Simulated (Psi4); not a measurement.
# SO2F2 (sulfuryl fluoride): B3LYP/6-31G(d) (Cartesian functions)

Aim: the vertical singlet–triplet gap of SO2F2 (sulfuryl fluoride) at B3LYP/6-31G* (Cartesian functions), from 2 runs. 

Program for the calculation: Psi4 1.11.

**Measured values to compare with.**

NIST CCCBDB quotes, for the gas: dipole moment 1.12 D.

The runs below are set against these values where they give the same quantity.

### Step 1. Starting point

SO2F2 has 5 atoms, charge 0, and is taken as a singlet. SMILES: `O=S(=O)(F)F`. The shape is that of a PBE0-D4/def2-TZVP optimisation.

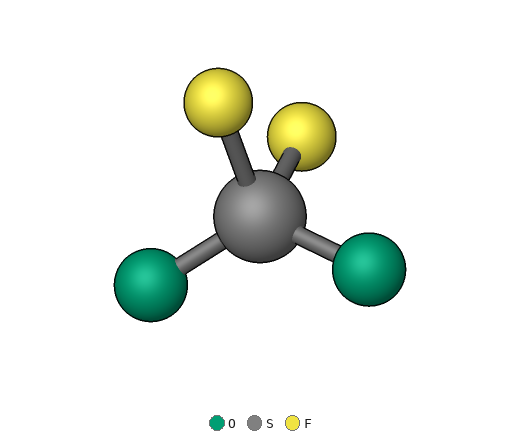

Viewed from a chosen angle; oxygen teal, sulfur grey, fluorine yellow.

### Step 2. A single-point energy at B3LYP/6-31G(d) (Cartesian functions)

File f2o2s.dat:

```
memory 1600 MB

molecule {
  0 1
  O     -0.388200    -0.151100     1.421700
  S      0.070900    -0.096900     0.095900
  O      1.129600    -0.862200    -0.418700
  F     -1.140900    -0.267600    -0.837400
  F      0.328600     1.377800    -0.261400
  symmetry c1
}

set {
  basis 6-31G*
  reference rks
  puream false
  e_convergence 1e-09
  d_convergence 1e-08
  scf_type pk
  dft_radial_points 99
  dft_spherical_points 590
}

e_tot, wfn = energy('b3lyp', return_wfn=True)
oeprop(wfn, 'MULLIKEN_CHARGES', 'WIBERG_LOWDIN_INDICES', 'DIPOLE', title='B3LYP')
```

Command:

```sh
$ psi4 -n 1 f2o2s.dat f2o2s.out
```

f2o2s.out:

```text
[...]
  Running in c1 symmetry.
[...]
  Nuclear repulsion =  291.836081150759412
[...]
  Multiplicity = 1
[...]
  Nalpha       = 25
  Nbeta        = 25
[...]
    Number of basis functions: 79
[...]
   @RKS iter   1:  -747.91566944835074    7.58932e-01   1.19472e-02 ADIIS/DIIS
[...]
   @RKS iter  13:  -748.23284731323315    5.68434e-13   7.95397e-10 DIIS
[...]
    Orbital Energies [Eh]
    ---------------------
    Doubly Occupied:
       1A    -89.235646     2A    -24.797014     3A    -24.796996
       4A    -19.215274     5A    -19.215258     6A     -8.253839
       7A     -6.220218     8A     -6.219217     9A     -6.215996
      10A     -1.367533    11A     -1.293161    12A     -1.166681
      13A     -1.100325    14A     -0.735167    15A     -0.653634
      16A     -0.584639    17A     -0.573218    18A     -0.526402
      19A     -0.519671    20A     -0.496380    21A     -0.477997
      22A     -0.434250    23A     -0.422754    24A     -0.381893
      25A     -0.366858
[...]
  @RKS Final Energy:  -748.23284731323315
   => Energetics <=
    Nuclear Repulsion Energy =            291.8360811507594121
    One-Electron Energy =               -1612.7125404067473937
    Two-Electron Energy =                 624.2603547745136439
    DFT Exchange-Correlation Energy =     -51.6167428317587564
    Empirical Dispersion Energy =           0.0000000000000000
    VV10 Nonlocal Energy =                  0.0000000000000000
    Total Energy =                       -748.2328473132331510
[...]
 Multipole Moments:
 ------------------------------------------------------------------------------------
     Multipole            Electronic (a.u.)      Nuclear  (a.u.)        Total (a.u.)
 ------------------------------------------------------------------------------------
 L = 1.  Multiply by 2.5417464519 to convert [e a0] to [Debye]
 Dipole X            :         -0.9629204            0.7479968           -0.2149236
 Dipole Y            :          1.3159890           -1.0223140            0.2936750
 Dipole Z            :         -1.3027380            1.0118444           -0.2908936
 Magnitude           :                                                    0.4658929
[...]
  Mulliken Charges: (a.u.)
   Center  Symbol    Alpha    Beta     Spin     Total
       1     O     4.20320  4.20320  0.00000 -0.40639
       2     S     7.35480  7.35480  0.00000  1.29039
       3     O     4.20317  4.20317  0.00000 -0.40635
       4     F     4.61940  4.61940  0.00000 -0.23881
       5     F     4.61942  4.61942  0.00000 -0.23884
   Total alpha = 25.00000, Total beta = 25.00000, Total charge =  0.00000
  Wiberg Bond Indices using Orthogonal Lowdin Orbitals:
[...]
```

It took 13 s on 1 thread of Intel Xeon Platinum 8259CL at 2.50GHz (Skylake/Cascade Lake), shared host; peak memory 0.85 GiB.

### Step 3. The triplet: energy and forces at UB3LYP/6-31G(d) (Cartesian functions)

File calc.inp:

```
memory 1600 MB

molecule mol {
  0 3
  O     -0.388200    -0.151100     1.421700
  S      0.070900    -0.096900     0.095900
  O      1.129600    -0.862200    -0.418700
  F     -1.140900    -0.267600    -0.837400
  F      0.328600     1.377800    -0.261400
  units angstrom
  symmetry c1
}

set basis 6-31G*
set reference uks
set puream false
set e_convergence 1e-09
set d_convergence 1e-08
set scf_type pk
set dft_radial_points 99
set dft_spherical_points 590
set maxiter 100

e_tot, wfn = gradient('b3lyp', return_wfn=True)
oeprop(wfn, 'WIBERG_LOWDIN_INDICES', 'MAYER_INDICES', 'MULLIKEN_CHARGES', title='B3LYP')
```

Command:

```sh
$ psi4 -n 1 calc.inp calc.out
```

calc.out:

```text
[...]
  Running in c1 symmetry.
[...]
  Nuclear repulsion =  291.836081150759412
[...]
  Multiplicity = 3
[...]
  Nalpha       = 26
  Nbeta        = 24
[...]
    Number of basis functions: 79
[...]
   @UKS iter   1:  -747.72524824939592    9.49353e-01   9.45298e-03 DIIS/ADIIS
[...]
   @UKS iter  17:  -747.93420050242275    3.41061e-13   3.88103e-09 DIIS
[...]
   @S^2 Observed:                2.009696249E+00
[...]
  @UKS Final Energy:  -747.93420050242275
   => Energetics <=
    Nuclear Repulsion Energy =            291.8360811507594121
    One-Electron Energy =               -1612.9822606791753969
    Two-Electron Energy =                 624.8552877396007261
    DFT Exchange-Correlation Energy =     -51.6433087136074107
    Empirical Dispersion Energy =           0.0000000000000000
    VV10 Nonlocal Energy =                  0.0000000000000000
    Total Energy =                       -747.9342005024227547
[...]
 Multipole Moments:
 ------------------------------------------------------------------------------------
     Multipole            Electronic (a.u.)      Nuclear  (a.u.)        Total (a.u.)
 ------------------------------------------------------------------------------------
 L = 1.  Multiply by 2.5417464519 to convert [e a0] to [Debye]
 Dipole X            :         -0.8122248            0.7479968           -0.0642280
 Dipole Y            :          1.1096519           -1.0223140            0.0873379
 Dipole Z            :         -1.0984347            1.0118444           -0.0865903
 Magnitude           :                                                    0.1387481
[...]
  -Total Gradient:
     Atom            X                  Y                   Z
    ------   -----------------  -----------------  -----------------
       1        0.066871564285     0.012584384561    -0.206387932320
       2        0.012868538786    -0.017695078052     0.017459260110
       3       -0.164550019319     0.121009236635     0.074214398026
       4        0.100293559385     0.006867222213     0.080046165028
       5       -0.015469744678    -0.122784461089     0.034683845459
[...]
  Mulliken Charges: (a.u.)
   Center  Symbol    Alpha    Beta     Spin     Total
       1     O     4.35586  3.80984  0.54602 -0.16570
       2     S     7.96195  7.25952  0.70243  0.77853
       3     O     4.35576  3.80998  0.54578 -0.16574
       4     F     4.66318  4.56034  0.10284 -0.22353
       5     F     4.66324  4.56031  0.10293 -0.22356
   Total alpha = 26.00000, Total beta = 24.00000, Total charge =  0.00000
  Mayer Bond Indices:
  Total Bond Index:
[...]
```

It took 32 s on 1 thread of Intel Xeon Platinum 8259CL at 2.50GHz (Skylake/Cascade Lake), shared host; peak memory 0.85 GiB.

### Step 4. Outcome

Level: B3LYP/6-31G* (Cartesian functions).

| quantity | value |
| --- | --- |
| singlet: total energy | -748.23285 Eh |
| singlet: dipole moment | 1.18 D |
| singlet: HOMO energy | -9.98 eV |
| singlet: LUMO energy | 0.13 eV |
| singlet: HOMO–LUMO gap | 10.11 eV |
| triplet: total energy | -747.93420 Eh |
| triplet: dipole moment | 0.35 D |
| triplet: HOMO energy (highest over α and β) | -1.95 eV |
| triplet: ⟨S²⟩ | 2.010 |
| triplet: largest force on an atom | 11.175 eV/Å |
| vertical energy of the triplet above the singlet | 8.127 eV |

At this shape the triplet lies 8.13 eV (187 kcal/mol) above the singlet. At B3LYP/6-31G*: The measured dipole moment is 1.12 D (NIST CCCBDB); the computed value is 0.06 D (6 %) too high. Mulliken charges (triplet) run from -0.22 on F5 to +0.78 on S2; they depend strongly on the basis.
